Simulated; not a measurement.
# C4H12GaGeN: a spread of methods and bases

How do the results and run time of C4H12GaGeN respond when the settings are drawn wide?

Method: the settings change from run to run; program: unnamed code, Gaussian basis.

**1. The geometry**

An earlier PBE0-D4 in a triple-zeta def2 set relaxation fixed the geometry.

SMILES `C/[C]([GeH3])=[N]\[Ga]([CH3])[CH3]`, 19 atoms, charge 0, spin multiplicity 1.

Atoms are counted from 1 here; the program's logs count them from 0.

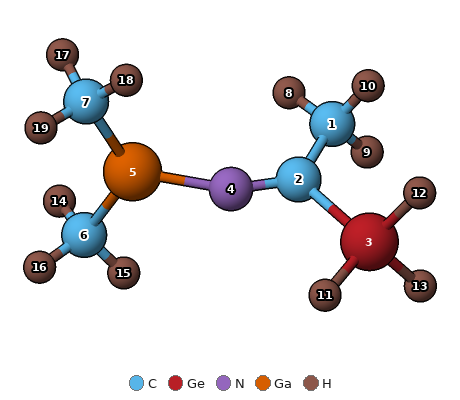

The geometry (carbon blue, germanium red, nitrogen purple, gallium orange, hydrogen brown); atoms are numbered from 1 in the order of the file.

As a file:

```mol
C4H12GaGeN
  3D, bonds by distance, orders not assigned

 19 18  0  0  0  0  0  0  0  0999 V2000
    1.7574   -1.4891   -0.7391 C   0  0
    1.0825   -0.1552   -0.9138 C   0  0
    1.8297    1.0360   -2.3321 Ge  0  0
    0.1095    0.2505   -0.2500 N   0  0
   -1.1921    0.1433    1.0266 Ga  0  0
   -0.7369    0.9129    2.7749 C   0  0
   -2.9375   -0.5117    0.4097 C   0  0
    1.2746   -2.0632    0.0551 H   0  0
    2.8157   -1.3506   -0.4956 H   0  0
    1.7206   -2.0590   -1.6731 H   0  0
    1.0296    2.3441   -2.3426 H   0  0
    1.7393    0.3555   -3.7139 H   0  0
    3.3196    1.3343   -2.0642 H   0  0
   -0.8271    0.1563    3.5584 H   0  0
    0.2837    1.2968    2.7799 H   0  0
   -1.4192    1.7273    3.0297 H   0  0
   -3.2216   -1.4119    0.9608 H   0  0
   -2.9117   -0.7509   -0.6538 H   0  0
   -3.7162    0.2346    0.5831 H   0  0
  1  2  8  0
  2  3  8  0
  2  4  8  0
  4  5  8  0
  5  6  8  0
  5  7  8  0
  1  8  8  0
  1  9  8  0
  1 10  8  0
  3 11  8  0
  3 12  8  0
  3 13  8  0
  6 14  8  0
  6 15  8  0
  6 16  8  0
  7 17  8  0
  7 18  8  0
  7 19  8  0
M  END
```

**2. PBE0/aug-pcseg-2**

Set apart from the defaults: coordinates scaled by 0.92, D4 dispersion.

File in.yaml:

```yaml
crystal:
  periodic: [false, false, false]
  atoms:
    - {symbol: C, position_ang: [1.616821, -1.370009, -0.679976]}
    - {symbol: C, position_ang: [0.995901, -0.142774, -0.840671]}
    - {symbol: Ge, position_ang: [1.683294, 0.953082, -2.145565]}
    - {symbol: N, position_ang: [0.100728, 0.230496, -0.230030]}
    - {symbol: Ga, position_ang: [-1.096740, 0.131859, 0.944513]}
    - {symbol: C, position_ang: [-0.677912, 0.839881, 2.552886]}
    - {symbol: C, position_ang: [-2.702486, -0.470800, 0.376959]}
    - {symbol: H, position_ang: [1.172647, -1.898112, 0.050698]}
    - {symbol: H, position_ang: [2.590409, -1.242570, -0.455917]}
    - {symbol: H, position_ang: [1.582985, -1.894257, -1.539267]}
    - {symbol: H, position_ang: [0.947256, 2.156561, -2.155178]}
    - {symbol: H, position_ang: [1.600174, 0.327061, -3.416797]}
    - {symbol: H, position_ang: [3.054062, 1.227570, -1.899094]}
    - {symbol: H, position_ang: [-0.760931, 0.143776, 3.273750]}
    - {symbol: H, position_ang: [0.260998, 1.193069, 2.557465]}
    - {symbol: H, position_ang: [-1.305659, 1.589087, 2.787361]}
    - {symbol: H, position_ang: [-2.963846, -1.298978, 0.883901]}
    - {symbol: H, position_ang: [-2.678761, -0.690795, -0.601499]}
    - {symbol: H, position_ang: [-3.418948, 0.215841, 0.536478]}
basis:
  gaussian: {orbitals: aug-pcseg-2}
hamiltonian: {xc: {name: PBE0}, dispersion: d4}
output: {forces: true}
```

Started as:

```
> dft run in.yaml --threads 4 --pin off --events-out ev --progress --plain --max-ram 66560MiB --backend cuda --devices 0, --max-vram 37GiB
```

Standard output (excerpt; [...] marks lines left out):

```text
Functional definition: PBE0
  name "PBE0"
  cite "Adamo & Barone, J. Chem. Phys. 110, 6158 (1999) doi:10.1063/1.478522"
  cite "Perdew, Burke & Ernzerhof, Phys. Rev. Lett. 77, 3865 (1996) doi:10.1103/PhysRevLett.77.3865"
  parent pbe
[...]
2685 factors; their error is unknown
[...]
mean field -114709.29098704 eV, -4215.4886910237 hartree, gradient 3.9e-5 eV, S^2 0.000000; 0 other end points of the search recorded, 0 dependent functions left out
[...]
reference -114709.29106431 eV, -4215.4886938634 hartree; 53, 53 occupied and 571, 571 virtual orbitals, 2685 factors
Total energy: -114709.72513035 eV, -4215.5046454960 hartree
Atom 0 at     1.616821    -1.370009    -0.679976 Å, force     0.450635    -0.933613     0.138959 eV/Å
Atom 1 at     0.995901    -0.142774    -0.840671 Å, force     5.365923    -1.117298    -4.325806 eV/Å
Atom 2 at     1.683294     0.953082    -2.145565 Å, force     0.395766     0.535197    -0.685330 eV/Å
Atom 3 at     0.100728     0.230496    -0.230030 Å, force    -5.719272     3.611700     3.165410 eV/Å
Atom 4 at    -1.096740     0.131859     0.944513 Å, force    -1.075510    -0.186679     1.116070 eV/Å
Atom 5 at    -0.677912     0.839881     2.552886 Å, force    -0.102738    -0.216315    -0.481247 eV/Å
Atom 6 at    -2.702486    -0.470800     0.376959 Å, force     0.485342     0.172584     0.154555 eV/Å
Atom 7 at     1.172647    -1.898112     0.050698 Å, force    -1.596377    -2.075322     2.732475 eV/Å
Atom 8 at     2.590409    -1.242570    -0.455917 Å, force     3.625627     0.332503     0.810943 eV/Å
Atom 9 at     1.582985    -1.894257    -1.539267 Å, force    -0.034420    -2.036459    -3.125329 eV/Å
Atom 10 at     0.947256     2.156561    -2.155178 Å, force    -1.418172     2.363330    -0.044819 eV/Å
Atom 11 at     1.600174     0.327061    -3.416797 Å, force    -0.133657    -1.172016    -2.429592 eV/Å
Atom 12 at     3.054062     1.227570    -1.899094 Å, force     2.611823     0.529454     0.435897 eV/Å
Atom 13 at    -0.760931     0.143776     3.273750 Å, force    -0.299237    -2.523044     2.744312 eV/Å
Atom 14 at     0.260998     1.193069     2.557465 Å, force     3.519793     1.349737     0.094743 eV/Å
Atom 15 at    -1.305659     1.589087     2.787361 Å, force    -2.308540     2.788093     0.945939 eV/Å
Atom 16 at    -2.963846    -1.298978     0.883901 Å, force    -1.055652    -3.073919     1.849002 eV/Å
Atom 17 at    -2.678761    -0.690795    -0.601499 Å, force     0.011307    -0.849828    -3.673495 eV/Å
Atom 18 at    -3.418948     0.215841     0.536478 Å, force    -2.722642     2.501895     0.577313 eV/Å
Dipole moment:     0.060891    -0.265421     0.103596 e Å
```

Wall time 11 s (1 × H100 (card shared with other runs) with 4 threads of AMD EPYC 7R13, shared host); peak host memory 1.4 GiB.

Largest force 7.468 eV/Å, dipole 1.40 D.

**3. B2PLYP/aug-cc-pVTZ**

Set apart from the defaults: density fitting with def2-universal-jkfit.

File in.yaml:

```yaml
crystal:
  periodic: [false, false, false]
  atoms:
    - {symbol: C, position_ang: [1.757414, -1.489140, -0.739105]}
    - {symbol: C, position_ang: [1.082501, -0.155189, -0.913773]}
    - {symbol: Ge, position_ang: [1.829668, 1.035959, -2.332136]}
    - {symbol: N, position_ang: [0.109487, 0.250540, -0.250033]}
    - {symbol: Ga, position_ang: [-1.192109, 0.143325, 1.026645]}
    - {symbol: C, position_ang: [-0.736861, 0.912914, 2.774876]}
    - {symbol: C, position_ang: [-2.937485, -0.511739, 0.409738]}
    - {symbol: H, position_ang: [1.274617, -2.063165, 0.055107]}
    - {symbol: H, position_ang: [2.815662, -1.350619, -0.495562]}
    - {symbol: H, position_ang: [1.720635, -2.058975, -1.673116]}
    - {symbol: H, position_ang: [1.029626, 2.344089, -2.342585]}
    - {symbol: H, position_ang: [1.739319, 0.355501, -3.713910]}
    - {symbol: H, position_ang: [3.319633, 1.334316, -2.064233]}
    - {symbol: H, position_ang: [-0.827099, 0.156278, 3.558424]}
    - {symbol: H, position_ang: [0.283693, 1.296814, 2.779854]}
    - {symbol: H, position_ang: [-1.419194, 1.727269, 3.029741]}
    - {symbol: H, position_ang: [-3.221572, -1.411933, 0.960762]}
    - {symbol: H, position_ang: [-2.911696, -0.750864, -0.653803]}
    - {symbol: H, position_ang: [-3.716248, 0.234610, 0.583128]}
basis:
  gaussian: {orbitals: aug-cc-pVTZ, fitting: {mean_field: def2-universal-jkfit}}
hamiltonian: {xc: {name: B2PLYP}}
```

The command is unchanged.

Standard output (excerpt; [...] marks lines left out):

```text
Functional definition: B2PLYP
  name "B2PLYP"
  cite "Grimme, J. Chem. Phys. 124, 034108 (2006) doi:10.1063/1.2148954"
  cite "Becke, Phys. Rev. A 38, 3098 (1988) doi:10.1103/PhysRevA.38.3098"
  cite "Lee, Yang & Parr, Phys. Rev. B 37, 785 (1988) doi:10.1103/PhysRevB.37.785"
[...]
1125 factors; integrals over basis functions are off by at most 1.1e0 eV
[...]
mean field -114696.45981240 eV, -4215.0171540530 hartree, gradient 3.0e-6 eV, S^2 0.000000; 0 other end points of the search recorded, 0 dependent functions left out
23 core orbitals not correlated: weight in the atoms' cores, before any rotation towards them, 1.000 or more for the frozen orbitals, at most 0.000 for the correlated occupied ones
reference -114696.46011155 eV, -4215.0171650467 hartree; 30, 30 occupied and 571, 571 virtual orbitals, 1125 factors
second order -43.69494023 eV of doubles, -0.00000000 eV of singles
Total energy: -114708.25774542 eV, -4215.4507200944 hartree
```

Wall time 6.5 s (1 × H100 (card shared with other runs) with 4 threads of AMD EPYC 7R13, shared host); peak host memory 2.6 GiB.

**4. CCSD(T)/def2-SVP**

Options: correlated electrons set to all.

in.yaml: that of step 3 with these lines changed.

```diff
@@ -23,3 +23,4 @@
 basis:
-  gaussian: {orbitals: aug-cc-pVTZ, fitting: {mean_field: def2-universal-jkfit}}
-hamiltonian: {xc: {name: B2PLYP}}
+  gaussian: {orbitals: def2-SVP}
+hamiltonian: {xc: {name: HF}}
+correlation: {method: ccsd_t, electrons: all}
```

Launched as before.

Standard output (excerpt; [...] marks lines left out):

```text
Functional definition: HF
  name "HF"
  cite "Fock, Z. Phys. 61, 126 (1930) doi:10.1007/BF01340294"
  parent pbe
[...]
1984 factors; integrals over basis functions are off by at most 1.4e-3 eV
[...]
mean field -114582.90874598 eV, -4210.8442293299 hartree, gradient 3.8e-6 eV, S^2 0.000000; 0 other end points of the search recorded, 0 dependent functions left out
reference -114582.90874598 eV, -4210.8442293299 hartree; 53, 53 occupied and 141, 141 virtual orbitals, 1984 factors
second order -34.92053596 eV of doubles, -0.00000000 eV of singles
cycle   1  -34.58649557 eV  change    3.3e-1 eV  update   1.5e-1
[...]
cycle   9  -36.01099678 eV  change   -4.2e-5 eV  update   7.1e-5
perturbative correction -1.25889652 eV, -0.0462635938 hartree
Total energy: -114620.17863929 eV, -4212.2138726463 hartree
```

Run time: 7.5 s. Hardware: 1 × H100 (card shared with other runs) with 4 threads of AMD EPYC 7R13, shared host; peak host memory 0.83 GiB.

T1 0.010.

**5. B97/aug-cc-pVTZ**

in.yaml: that of step 4 with these lines changed.

```diff
@@ -23,4 +23,4 @@
 basis:
-  gaussian: {orbitals: def2-SVP}
-hamiltonian: {xc: {name: HF}}
-correlation: {method: ccsd_t, electrons: all}
+  gaussian: {orbitals: aug-cc-pVTZ}
+hamiltonian: {xc: {name: B97}}
+output: {forces: true}
```

Same command.

Standard output (excerpt; [...] marks lines left out):

```text
Functional definition: B97
  name "B97"
  cite "Becke, J. Chem. Phys. 107, 8554 (1997) doi:10.1063/1.475007"
[...]
      + integral(e_c_pw_opposite_spin*poly(b97_u_opposite, cos0, cos1, cos2))
2732 factors; their error is unknown
[...]
mean field -114726.99117801 eV, -4216.1391610441 hartree, gradient 8.9e-6 eV, S^2 0.000000; 0 other end points of the search recorded, 0 dependent functions left out
[...]
reference -114726.99124463 eV, -4216.1391634925 hartree; 53, 53 occupied and 571, 571 virtual orbitals, 2732 factors
Total energy: -114726.99124463 eV, -4216.1391634925 hartree
Atom 0 at     1.757414    -1.489140    -0.739105 Å, force     0.136792    -0.280261     0.039613 eV/Å
Atom 1 at     1.082501    -0.155189    -0.913773 Å, force     0.121993     0.062505    -0.147659 eV/Å
Atom 2 at     1.829668     1.035959    -2.332136 Å, force     0.070911     0.125957    -0.142344 eV/Å
[...]
Atom 9 at     1.720635    -2.058975    -1.673116 Å, force     0.005290    -0.030586    -0.019494 eV/Å
Atom 10 at     1.029626     2.344089    -2.342585 Å, force    -0.006889     0.029979    -0.011083 eV/Å
Atom 11 at     1.739319     0.355501    -3.713910 Å, force     0.001373    -0.010698    -0.037224 eV/Å
Atom 12 at     3.319633     1.334316    -2.064233 Å, force     0.036571     0.011427     0.000342 eV/Å
Atom 13 at    -0.827099     0.156278     3.558424 Å, force     0.001411    -0.015161     0.030359 eV/Å
Atom 14 at     0.283693     1.296814     2.779854 Å, force     0.026206     0.016221     0.018760 eV/Å
Atom 15 at    -1.419194     1.727269     3.029741 Å, force    -0.013133     0.027037     0.018323 eV/Å
Atom 16 at    -3.221572    -1.411933     0.960762 Å, force    -0.017263    -0.027352     0.009921 eV/Å
Atom 17 at    -2.911696    -0.750864    -0.653803 Å, force    -0.018467    -0.011893    -0.028804 eV/Å
Atom 18 at    -3.716248     0.234610     0.583128 Å, force    -0.032140     0.014880    -0.001455 eV/Å
Dipole moment:     0.005234    -0.255575     0.149692 e Å
```

Wall time 10 s (1 × H100 (card shared with other runs) with 4 threads of AMD EPYC 7R13, shared host); peak host memory 1.5 GiB.

Largest force 0.314 eV/Å, dipole 1.42 D.

**6. B2GP-PLYP/cc-pVTZ**

Options: density fitting with def2-universal-jkfit, high accuracy, the search for lower states set to light.

in.yaml: that of step 5 with these lines changed.

```diff
@@ -23,4 +23,6 @@
 basis:
-  gaussian: {orbitals: aug-cc-pVTZ}
-hamiltonian: {xc: {name: B97}}
+  gaussian: {orbitals: cc-pVTZ, fitting: {mean_field: def2-universal-jkfit}}
+hamiltonian: {xc: {name: B2GP-PLYP}}
+accuracy: high
+scf: {lower_state_search: light}
 output: {forces: true}
```

Launched as before.

Standard output (excerpt; [...] marks lines left out):

```text
Functional definition: B2GP-PLYP
  name "B2GP-PLYP"
  cite "Karton, Tarnopolsky, Lamère, Schatz & Martin, J. Phys. Chem. A 112, 12868 (2008) doi:10.1021/jp801805p"
  cite "Becke, Phys. Rev. A 38, 3098 (1988) doi:10.1103/PhysRevA.38.3098"
  cite "Lee, Yang & Parr, Phys. Rev. B 37, 785 (1988) doi:10.1103/PhysRevB.37.785"
[...]
1125 factors; integrals over basis functions are off by at most 1.1e0 eV
[...]
mean field -114684.54749153 eV, -4214.5793843355 hartree, gradient 8.3e-8 eV, S^2 0.000000; 0 other end points of the search recorded, 0 dependent functions left out
23 core orbitals not correlated: weight in the atoms' cores, before any rotation towards them, 1.000 or more for the frozen orbitals, at most 0.000 for the correlated occupied ones
reference -114684.54752170 eV, -4214.5793854441 hartree; 30, 30 occupied and 351, 351 virtual orbitals, 1125 factors
[...]
Atom 9 at     1.720635    -2.058975    -1.673116 Å, force     0.000192     0.079397     0.132063 eV/Å
Atom 10 at     1.029626     2.344089    -2.342585 Å, force     0.106355    -0.176616     0.003284 eV/Å
Atom 11 at     1.739319     0.355501    -3.713910 Å, force     0.009313     0.085887     0.180495 eV/Å
Atom 12 at     3.319633     1.334316    -2.064233 Å, force    -0.194180    -0.039913    -0.030839 eV/Å
Atom 13 at    -0.827099     0.156278     3.558424 Å, force     0.020929     0.112985    -0.100865 eV/Å
Atom 14 at     0.283693     1.296814     2.779854 Å, force    -0.150773    -0.050293     0.017210 eV/Å
Atom 15 at    -1.419194     1.727269     3.029741 Å, force     0.107883    -0.110673    -0.026215 eV/Å
Atom 16 at    -3.221572    -1.411933     0.960762 Å, force     0.030582     0.122290    -0.086735 eV/Å
Atom 17 at    -2.911696    -0.750864    -0.653803 Å, force    -0.022406     0.030117     0.155472 eV/Å
Atom 18 at    -3.716248     0.234610     0.583128 Å, force     0.101896    -0.113392    -0.035747 eV/Å
Dipole moment:     0.016450    -0.247733     0.134584 e Å
```

Run time: 28 s. Hardware: 1 × H100 (card shared with other runs) with 4 threads of AMD EPYC 7R13, shared host; peak host memory 1.9 GiB.

Largest force 0.495 eV/Å, dipole 1.36 D.

**7. CAM-B3LYP/x2c-TZVPPall**

Set apart from the defaults: D4 dispersion.

in.yaml: that of step 6 with these lines changed.

```diff
@@ -23,6 +23,4 @@
 basis:
-  gaussian: {orbitals: cc-pVTZ, fitting: {mean_field: def2-universal-jkfit}}
-hamiltonian: {xc: {name: B2GP-PLYP}}
-accuracy: high
-scf: {lower_state_search: light}
+  gaussian: {orbitals: x2c-TZVPPall}
+hamiltonian: {xc: {name: CAM-B3LYP}, dispersion: d4}
 output: {forces: true}
```

Launched as before.

Standard output (excerpt; [...] marks lines left out):

```text
Functional definition: CAM-B3LYP
  name "CAM-B3LYP"
  cite "Yanai, Tew & Handy, Chem. Phys. Lett. 393, 51 (2004) doi:10.1016/j.cplett.2004.06.011"
  cite "Iikura, Tsuneda, Yanai & Hirao, J. Chem. Phys. 115, 3540 (2001) doi:10.1063/1.1383587"
  cite "Becke, Phys. Rev. A 38, 3098 (1988) doi:10.1103/PhysRevA.38.3098"
  cite "Lee, Yang & Parr, Phys. Rev. B 37, 785 (1988) doi:10.1103/PhysRevB.37.785"
  cite "Vosko, Wilk & Nusair, Can. J. Phys. 58, 1200 (1980) doi:10.1139/p80-159"
[...]
  # Exact exchange under (alpha + beta erf(omega r))/r, Becke's under what is left of 1/r.
[...]
2400 factors; their error is unknown
610 factors; integrals over basis functions are off by at most 8.8e-6 eV
[...]
mean field -115849.43055488 eV, -4257.3880473273 hartree, gradient 2.0e-5 eV, S^2 0.000000; 0 other end points of the search recorded, 0 dependent functions left out
[...]
Atom 9 at     1.720635    -2.058975    -1.673116 Å, force    -0.003153     0.045708     0.093281 eV/Å
Atom 10 at     1.029626     2.344089    -2.342585 Å, force     0.111156    -0.185606     0.003760 eV/Å
Atom 11 at     1.739319     0.355501    -3.713910 Å, force     0.011742     0.085686     0.183862 eV/Å
Atom 12 at     3.319633     1.334316    -2.064233 Å, force    -0.196403    -0.043129    -0.032079 eV/Å
Atom 13 at    -0.827099     0.156278     3.558424 Å, force     0.007966     0.066758    -0.081038 eV/Å
Atom 14 at     0.283693     1.296814     2.779854 Å, force    -0.099667    -0.038202    -0.004938 eV/Å
Atom 15 at    -1.419194     1.727269     3.029741 Å, force     0.063357    -0.080715    -0.036462 eV/Å
Atom 16 at    -3.221572    -1.411933     0.960762 Å, force     0.034820     0.086280    -0.049687 eV/Å
Atom 17 at    -2.911696    -0.750864    -0.653803 Å, force     0.001188     0.025370     0.103869 eV/Å
Atom 18 at    -3.716248     0.234610     0.583128 Å, force     0.085228    -0.065587    -0.014779 eV/Å
Dipole moment:    -0.000079    -0.260207     0.157474 e Å
```

Run time: 25 s. Hardware: 1 × H100 (card shared with other runs) with 4 threads of AMD EPYC 7R13, shared host; peak host memory 1.1 GiB.

Largest force 0.254 eV/Å, dipole 1.46 D.

**8. CCSD(T)/pcseg-2**

Set apart from the defaults: multiplicity 3, correlated electrons set to outside_noble_gas.

in.yaml: that of step 7 with these lines changed.

```diff
@@ -23,4 +23,5 @@
 basis:
-  gaussian: {orbitals: x2c-TZVPPall}
-hamiltonian: {xc: {name: CAM-B3LYP}, dispersion: d4}
-output: {forces: true}
+  gaussian: {orbitals: pcseg-2}
+magnetization: {spin_polarized: true, initial_magnetization: 2}
+hamiltonian: {xc: {name: HF}}
+correlation: {method: ccsd_t, electrons: outside_noble_gas}
```

Launched as before.

Standard output (excerpt; [...] marks lines left out):

```text
Functional definition: HF
  name "HF"
  cite "Fock, Z. Phys. 61, 126 (1930) doi:10.1007/BF01340294"
  parent pbe
[...]
2399 factors; integrals over basis functions are off by at most 1.0e-3 eV
[...]
mean field -114600.97535792 eV, -4211.5081650726 hartree, gradient 3.4e-6 eV, S^2 2.027736; 10 other end points of the search recorded, 0 dependent functions left out
determinant -114600.97535792 eV, -4211.5081650726 hartree, with singles and doubles -114632.02147868 eV, -4212.6490889665 hartree
determinant -114600.00613102 eV, -4211.4725466408 hartree, with singles and doubles -114631.03807713 eV, -4212.6129496263 hartree
determinant -114599.44143971 eV, -4211.4517946180 hartree, with singles and doubles -114630.05348058 eV, -4212.5767663704 hartree
determinant -114598.81051218 eV, -4211.4286084588 hartree, with singles and doubles -114630.03629155 eV, -4212.5761346854 hartree
determinant -114597.93313713 eV, -4211.3963655205 hartree, with singles and doubles -114629.02652226 eV, -4212.5390263481 hartree
determinant -114597.59016993 eV, -4211.3837617084 hartree, with singles and doubles -114629.08020162 eV, -4212.5409990285 hartree
33 core orbitals not correlated, not the lowest: weight in the atoms' cores, before any rotation towards them, 0.804 or more for the frozen orbitals, at most 0.210 for the correlated occupied ones
reference -114600.97535792 eV, -4211.5081650726 hartree; 21, 19 occupied and 350, 352 virtual orbitals, 2399 factors
second order -28.32357226 eV of doubles, -0.00000000 eV of singles
cycle   1  -30.53358237 eV  change    -2.3e0 eV  update   3.6e-2
[...]
cycle  10  -30.60475813 eV  change    1.8e-5 eV  update   3.2e-5
perturbative correction -1.21749797 eV, -0.0447422253 hartree
Total energy: -114632.79761403 eV, -4212.6776114146 hartree
```

Wall time 98 s (1 × H100 (card shared with other runs) with 4 threads of AMD EPYC 7R13, shared host); peak host memory 3 GiB.

⟨S²⟩ 2.028, T1 0.020.

(Part 1 of 2 ends here.)
